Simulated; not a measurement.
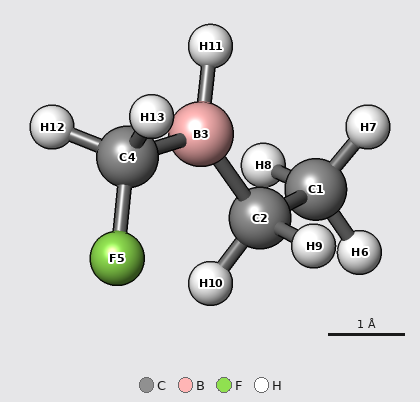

**Figure 1.** The starting structure (ball-and-stick view, seen at a tilt; atoms are numbered from 1 in the order of the input).

## Run report: C3H8BF, molecular dynamics (part 1 of 2)

- system: C3H8BF, SMILES CCBCF
- method: RKS BLYP/6-31G*

The geometry comes from this level: PBE0-D4/def2-TZVP. Figures and captions count atoms from 1; the log counts them from 0 in places.

## Input file
```yaml
crystal:
  periodic: [false, false, false]
  atoms:
    - {symbol: C, position_ang: [-1.507944, 0.405219, 1.251561]}
    - {symbol: C, position_ang: [-0.234796, 0.577596, 0.435212]}
    - {symbol: B, position_ang: [0.300676, -0.653367, -0.340452]}
    - {symbol: C, position_ang: [1.453273, -0.551239, -1.382666]}
    - {symbol: F, position_ang: [1.952442, 0.730848, -1.587546]}
    - {symbol: H, position_ang: [-1.758571, 1.307112, 1.815258]}
    - {symbol: H, position_ang: [-1.412165, -0.416862, 1.964997]}
    - {symbol: H, position_ang: [-2.360407, 0.174585, 0.607822]}
    - {symbol: H, position_ang: [0.608317, 0.859271, 1.091095]}
    - {symbol: H, position_ang: [-0.300115, 1.435537, -0.246072]}
    - {symbol: H, position_ang: [-0.124862, -1.763173, -0.154186]}
    - {symbol: H, position_ang: [1.112059, -0.942150, -2.353208]}
    - {symbol: H, position_ang: [2.292493, -1.198076, -1.087015]}
basis:
  gaussian: {orbitals: "6-31G*"}
hamiltonian: {xc: {name: BLYP}}
md: {timestep: 0.5 fs, n_steps: 20, ensemble: nve, temperature: 700, initial_velocities: maxwell_boltzmann, seed: 720}
```

Command:
```bash
dft run in.yaml --threads 4 --pin off --events-out ev --progress --plain --max-ram 10444MiB
```

## Log
```
Functional definition: BLYP
  name "BLYP"
  cite "Becke, Phys. Rev. A 38, 3098 (1988) doi:10.1103/PhysRevA.38.3098"
  cite "Lee, Yang & Parr, Phys. Rev. B 37, 785 (1988) doi:10.1103/PhysRevB.37.785"
  parameter beta = 0.0042
  parameter a = 0.04918
  parameter b = 0.132
  parameter c = 0.2533
  parameter d = 0.349
  exchange = b88_x(beta = beta)
  correlation = lyp_c(a = a, b = b, c = c, d = d)
1126 factors; their error is unknown
mean field evaluation 1: about -6621.3001 eV, gradient 6.4e1 eV
mean field evaluation 2: about -6611.2236 eV, gradient 8.7e1 eV
mean field evaluation 4: about -6631.2475 eV, gradient 3.7e0 eV
mean field evaluation 8: about -6631.1933 eV, gradient 3.5e-1 eV
mean field evaluation 16: about -6631.1936 eV, gradient 3.5e-5 eV
mean field -6631.19355537 eV, -243.6918683753 hartree, gradient 3.5e-5 eV, S^2 0.000000; 0 other end points of the search recorded, 0 dependent functions left out
the calculation of the forces begins
reference -6631.19383145 eV, -243.6918785211 hartree; 20, 20 occupied and 71, 71 virtual orbitals, 1126 factors
md step     0: t =     0.00 fs  T =   700.0 K  F+E_penalty+E_count = -6631.19355537 eV  E_kin = 0.995302 eV  conserved = -6630.19825337 eV  (27 SCF iters)
these checks for a lower state are left out or cut short: starts, cluster_reference, orbital_swaps, neighbouring_geometries, increment
1126 factors; their error is unknown
mean field -6631.16790281 eV, -243.6909256612 hartree, gradient 1.8e-5 eV, S^2 0.000000; 0 other end points of the search recorded, 0 dependent functions left out
[... from here on the field's lines of each further geometry are left out, up to the last ...]
md step     1: t =     0.50 fs  T =   682.5 K  F+E_penalty+E_count = -6631.16790281 eV  E_kin = 0.970418 eV  conserved = -6630.19748500 eV  (29 SCF iters)
md step     2: t =     1.00 fs  T =   635.2 K  F+E_penalty+E_count = -6631.09924239 eV  E_kin = 0.903109 eV  conserved = -6630.19613380 eV  (29 SCF iters)
md step     3: t =     1.50 fs  T =   571.9 K  F+E_penalty+E_count = -6631.00780571 eV  E_kin = 0.813133 eV  conserved = -6630.19467310 eV  (29 SCF iters)
md step     4: t =     2.00 fs  T =   507.9 K  F+E_penalty+E_count = -6630.91580468 eV  E_kin = 0.722225 eV  conserved = -6630.19357995 eV  (29 SCF iters)
md step     5: t =     2.50 fs  T =   455.0 K  F+E_penalty+E_count = -6630.84004645 eV  E_kin = 0.646891 eV  conserved = -6630.19315518 eV  (29 SCF iters)
md step     6: t =     3.00 fs  T =   417.7 K  F+E_penalty+E_count = -6630.78727763 eV  E_kin = 0.593898 eV  conserved = -6630.19337997 eV  (29 SCF iters)
md step     7: t =     3.50 fs  T =   394.1 K  F+E_penalty+E_count = -6630.75432363 eV  E_kin = 0.560372 eV  conserved = -6630.19395201 eV  (29 SCF iters)
md step     8: t =     4.00 fs  T =   378.4 K  F+E_penalty+E_count = -6630.73246904 eV  E_kin = 0.537969 eV  conserved = -6630.19450038 eV  (29 SCF iters)
md step     9: t =     4.50 fs  T =   364.5 K  F+E_penalty+E_count = -6630.71300518 eV  E_kin = 0.518207 eV  conserved = -6630.19479817 eV  (29 SCF iters)
md step    10: t =     5.00 fs  T =   348.8 K  F+E_penalty+E_count = -6630.69080354 eV  E_kin = 0.495973 eV  conserved = -6630.19483096 eV  (29 SCF iters)
md step    11: t =     5.50 fs  T =   330.6 K  F+E_penalty+E_count = -6630.66478951 eV  E_kin = 0.470063 eV  conserved = -6630.19472683 eV  (29 SCF iters)
md step    12: t =     6.00 fs  T =   310.6 K  F+E_penalty+E_count = -6630.63624152 eV  E_kin = 0.441605 eV  conserved = -6630.19463642 eV  (29 SCF iters)
md step    13: t =     6.50 fs  T =   289.8 K  F+E_penalty+E_count = -6630.60665915 eV  E_kin = 0.412024 eV  conserved = -6630.19463506 eV  (29 SCF iters)
md step    14: t =     7.00 fs  T =   268.7 K  F+E_penalty+E_count = -6630.57669531 eV  E_kin = 0.382025 eV  conserved = -6630.19467009 eV  (30 SCF iters)
md step    15: t =     7.50 fs  T =   247.8 K  F+E_penalty+E_count = -6630.54693800 eV  E_kin = 0.352366 eV  conserved = -6630.19457245 eV  (30 SCF iters)
md step    16: t =     8.00 fs  T =   229.4 K  F+E_penalty+E_count = -6630.52030121 eV  E_kin = 0.326139 eV  conserved = -6630.19416239 eV  (29 SCF iters)
md step    17: t =     8.50 fs  T =   218.7 K  F+E_penalty+E_count = -6630.50435177 eV  E_kin = 0.310899 eV  conserved = -6630.19345280 eV  (31 SCF iters)
md step    18: t =     9.00 fs  T =   223.5 K  F+E_penalty+E_count = -6630.51063563 eV  E_kin = 0.317827 eV  conserved = -6630.19280901 eV  (47 SCF iters)
md step    19: t =     9.50 fs  T =   250.5 K  F+E_penalty+E_count = -6630.54897971 eV  E_kin = 0.356176 eV  conserved = -6630.19280382 eV  (30 SCF iters)
the calculation of the forces begins
reference -6630.61945186 eV, -243.6707704607 hartree; 20, 20 occupied and 71, 71 virtual orbitals, 1126 factors
1126 factors; their error is unknown
mean field evaluation 192: about -6610.7809 eV, gradient 8.6e1 eV
mean field -6630.61917649 eV, -243.6707603410 hartree, gradient 2.2e-5 eV, S^2 0.000000; 1 other end points of the search recorded, 0 dependent functions left out
the calculation of the forces begins
reference -6630.61945186 eV, -243.6707704607 hartree; 20, 20 occupied and 71, 71 virtual orbitals, 1126 factors
md step    20: t =    10.00 fs  T =   299.2 K  F+E_penalty+E_count = -6630.61917649 eV  E_kin = 0.425443 eV  conserved = -6630.19373375 eV  (48 SCF iters)
```

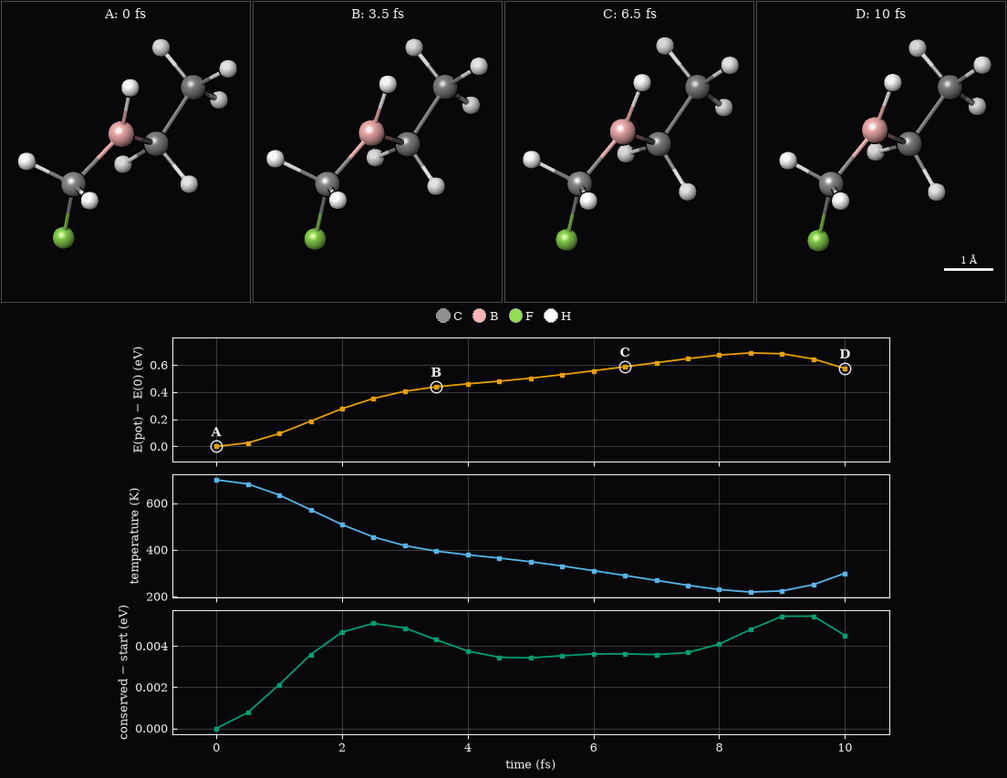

**Figure 2.** Frames of the molecular dynamics (ball-and-stick, seen at a tilt) above the curves, on which the letters mark them. The trajectory kept here has 21 frames over 10 fs. The temperature starts at 700 K, ranges from 219 to 700 K and averages 274 K over the second half. The potential energy ends 0.574 eV above its first value. The conserved quantity stays within 0.0054 eV. After an unweighted best fit of the last frame on the first, the root-mean-square displacement is 0.14 Å, and H10 has moved furthest (0.23 Å).

```
Total energy: -6630.61945186 eV, -243.6707704607 hartree
Atom 0 at    -1.506644     0.408821     1.285536 Å, force     0.335407     0.279680    -0.609183 eV/Å
Atom 1 at    -0.219938     0.564460     0.391345 Å, force    -0.719637     0.394071     0.376836 eV/Å
Atom 2 at     0.253803    -0.741667    -0.375057 Å, force     0.398438     2.022934     1.675464 eV/Å
Atom 3 at     1.450048    -0.559840    -1.333510 Å, force     2.050333     0.508982     1.125355 eV/Å
Atom 4 at     1.987598     0.780351    -1.596574 Å, force    -0.827396    -1.218444     0.635962 eV/Å
Atom 5 at    -1.600301     1.322669     1.877668 Å, force    -0.387274     0.153558     0.326594 eV/Å
Atom 6 at    -1.484528    -0.450557     1.947385 Å, force     0.126551    -0.423198     0.437663 eV/Å
Atom 7 at    -2.420118     0.296204     0.643740 Å, force     0.482407     0.124356     0.284033 eV/Å
Atom 8 at     0.673776     1.057652     0.931122 Å, force    -0.925961    -0.723936    -0.429726 eV/Å
Atom 9 at    -0.557543     1.370258    -0.287729 Å, force     0.603406     0.038593    -0.500189 eV/Å
Atom 10 at    -0.273747    -1.734794     0.005083 Å, force     0.110766    -0.731608    -0.589810 eV/Å
Atom 11 at     1.082064    -0.927097    -2.223355 Å, force    -1.013568    -0.801760    -3.072399 eV/Å
Atom 12 at     2.323102    -1.248065    -1.181817 Å, force    -0.233473     0.376771     0.339401 eV/Å
Dipole moment:    -0.124413    -0.245139     0.006471 e Å
```

## Trajectory as extended XYZ (Å, eV, eV/Å), 21 frames, from step=0 to step=20
```
13
Properties=species:S:1:pos:R:3:forces:R:3 step=0 time_fs=0.0 energy=-6631.19355 temperature=700.0
C    -1.5079    0.4052    1.2516   -0.1648   0.0161   0.1250
C    -0.2348    0.5776    0.4352    0.1382   0.0045  -0.1152
B     0.3007   -0.6534   -0.3405   -0.0794  -0.2770  -0.0149
C     1.4533   -0.5512   -1.3827   -0.1172  -0.2998   0.0478
F     1.9524    0.7308   -1.5875    0.2943   0.9284  -0.0912
H    -1.7586    1.3071    1.8153   -0.1167   0.3007   0.2085
H    -1.4122   -0.4169    1.9650    0.0076  -0.2673   0.2427
H    -2.3604    0.1746    0.6078   -0.2980  -0.0777  -0.1951
H     0.6083    0.8593    1.0911    0.2582   0.1088   0.2163
H    -0.3001    1.4355   -0.2461   -0.0028   0.2875  -0.2185
H    -0.1249   -1.7632   -0.1542   -0.0515  -0.1395   0.0332
H     1.1121   -0.9422   -2.3532   -0.1291  -0.2516  -0.3270
H     2.2925   -1.1981   -1.0870    0.2611  -0.3330   0.0883
13
Properties=species:S:1:pos:R:3:forces:R:3 step=1 time_fs=0.5 energy=-6631.16790 temperature=682.5
C    -1.5093    0.4061    1.2519    0.2707  -0.1333   0.4130
C    -0.2318    0.5768    0.4347   -0.4188  -0.2532  -0.4335
B     0.3002   -0.6588   -0.3453   -0.2656  -0.1325   0.2369
C     1.4523   -0.5503   -1.3751   -0.4066  -0.3572  -0.9549
F     1.9546    0.7335   -1.5884    0.1972   0.7588  -0.0195
H    -1.7418    1.3124    1.8143   -0.1803   0.2800   0.2571
H    -1.4156   -0.4267    1.9616   -0.0034  -0.0958   0.1848
H    -2.3561    0.1775    0.6173   -0.5597  -0.0951  -0.4189
H     0.6003    0.8665    1.0700    0.6737   0.2515   0.5819
H    -0.3243    1.4326   -0.2398    0.0578   0.3653  -0.3621
H    -0.1404   -1.7602   -0.1346    0.0255  -0.1280  -0.0606
H     1.1062   -0.9543   -2.3705    0.0603   0.0588   0.3559
H     2.2852   -1.1950   -1.1006    0.5491  -0.5193   0.2197
13
Properties=species:S:1:pos:R:3:forces:R:3 step=2 time_fs=1.0 energy=-6631.09924 temperature=635.2
C    -1.5106    0.4070    1.2523    0.6668  -0.2643   0.7014
C    -0.2288    0.5760    0.4340   -0.9646  -0.4724  -0.7632
B     0.2997   -0.6643   -0.3500   -0.4564  -0.0079   0.4914
C     1.4512   -0.5495   -1.3677   -0.6044  -0.3789  -1.7961
F     1.9567    0.7362   -1.5892    0.0987   0.5830   0.0511
H    -1.7254    1.3184    1.8139   -0.2356   0.2268   0.2840
H    -1.4190   -0.4368    1.9587   -0.0145   0.0823   0.1221
H    -2.3530    0.1801    0.6258   -0.7881  -0.1035  -0.6148
H     0.5939    0.8744    1.0503    1.0724   0.3986   0.9209
H    -0.3484    1.4306   -0.2343    0.1185   0.4004  -0.4695
H    -0.1558   -1.7576   -0.1151    0.1067  -0.1032  -0.1568
H     1.1005   -0.9663   -2.3870    0.2026   0.3165   0.9039
H     2.2791   -1.1931   -1.1136    0.7978  -0.6774   0.3257
13
Properties=species:S:1:pos:R:3:forces:R:3 step=3 time_fs=1.5 energy=-6631.00781 temperature=571.9
C    -1.5118    0.4078    1.2529    0.9903  -0.3726   0.9570
C    -0.2260    0.5751    0.4332   -1.4422  -0.6245  -1.0626
B     0.2990   -0.6698   -0.3546   -0.6449   0.1001   0.7463
C     1.4500   -0.5488   -1.3606   -0.6859  -0.3921  -2.4673
F     1.9589    0.7390   -1.5900    0.0003   0.4056   0.1197
H    -1.7096    1.3250    1.8142   -0.2837   0.1433   0.2893
H    -1.4224   -0.4466    1.9560   -0.0244   0.2537   0.0628
H    -2.3519    0.1826    0.6328   -0.9525  -0.0961  -0.7597
H     0.5901    0.8832    1.0328    1.3943   0.5271   1.1874
H    -0.3722    1.4295   -0.2300    0.1836   0.3874  -0.5350
H    -0.1710   -1.7552   -0.0960    0.1896  -0.0697  -0.2542
H     1.0953   -0.9776   -2.4013    0.3009   0.5205   1.3157
H     2.2750   -1.1928   -1.1259    0.9746  -0.7828   0.4006
13
Properties=species:S:1:pos:R:3:forces:R:3 step=4 time_fs=2.0 energy=-6630.91580 temperature=507.9
C    -1.5128    0.4085    1.2536    1.2136  -0.4583   1.1510
C    -0.2235    0.5741    0.4322   -1.7926  -0.6836  -1.2881
B     0.2983   -0.6753   -0.3591   -0.8242   0.1958   0.9987
C     1.4487   -0.5481   -1.3541   -0.6385  -0.4256  -2.9804
F     1.9610    0.7419   -1.5908   -0.0964   0.2306   0.1853
H    -1.6945    1.3319    1.8152   -0.3261   0.0356   0.2753
H    -1.4259   -0.4559    1.9535   -0.0321   0.4076   0.0134
H    -2.3530    0.1847    0.6380   -1.0274  -0.0675  -0.8348
H     0.5896    0.8932    1.0182    1.5787   0.6098   1.3390
H    -0.3955    1.4294   -0.2270    0.2568   0.3274  -0.5579
H    -0.1858   -1.7530   -0.0775    0.2713  -0.0325  -0.3511
H     1.0908   -0.9876   -2.4125    0.3629   0.6764   1.6059
H     2.2732   -1.1944   -1.1371    1.0540  -0.8158   0.4437
13
Properties=species:S:1:pos:R:3:forces:R:3 step=5 time_fs=2.5 energy=-6630.84005 temperature=455.0
C    -1.5135    0.4091    1.2546    1.3219  -0.5231   1.2635
C    -0.2214    0.5730    0.4310   -1.9744  -0.6339  -1.4080
B     0.2973   -0.6807   -0.3634   -0.9870   0.2838   1.2445
C     1.4472   -0.5475   -1.3482   -0.4648  -0.4993  -3.3560
F     1.9632    0.7448   -1.5916   -0.1898   0.0615   0.2472
H    -1.6802    1.3388    1.8169   -0.3642  -0.0879   0.2463
H    -1.4295   -0.4642    1.9511   -0.0370   0.5357  -0.0217
H    -2.3567    0.1868    0.6412   -0.9991  -0.0158  -0.8306
H     0.5929    0.9048    1.0068    1.5841   0.6240   1.3508
H    -0.4182    1.4300   -0.2253    0.3398   0.2278  -0.5427
H    -0.1998   -1.7508   -0.0598    0.3487   0.0032  -0.4453
H     1.0871   -0.9960   -2.4199    0.3966   0.7917   1.7933
H     2.2740   -1.1980   -1.1474    1.0252  -0.7676   0.4588
13
Properties=species:S:1:pos:R:3:forces:R:3 step=6 time_fs=3.0 energy=-6630.78728 temperature=417.7
C    -1.5139    0.4097    1.2558    1.3166  -0.5684   1.2879
C    -0.2197    0.5717    0.4294   -1.9799  -0.4768  -1.4148
B     0.2961   -0.6861   -0.3673   -1.1262   0.3688   1.4788
C     1.4457   -0.5471   -1.3429   -0.1840  -0.6179  -3.6159
F     1.9653    0.7477   -1.5923   -0.2789  -0.0990   0.3046
H    -1.6667    1.3456    1.8191   -0.3990  -0.2176   0.2075
H    -1.4331   -0.4712    1.9486   -0.0387   0.6320  -0.0401
H    -2.3627    0.1887    0.6424   -0.8698   0.0564  -0.7497
H     0.5999    0.9178    0.9986    1.4047   0.5593   1.2255
H    -0.4402    1.4312   -0.2249    0.4320   0.1003  -0.4977
H    -0.2131   -1.7487   -0.0433    0.4189   0.0328  -0.5344
H     1.0844   -1.0024   -2.4229    0.4089   0.8729   1.8945
H     2.2772   -1.2034   -1.1565    0.8953  -0.6428   0.4539
```

The run behind this (13 atoms in its input) took 21 s of wall time on 4 threads of Arm Neoverse V2. The host was shared, so the time is rough. The program was a development build.
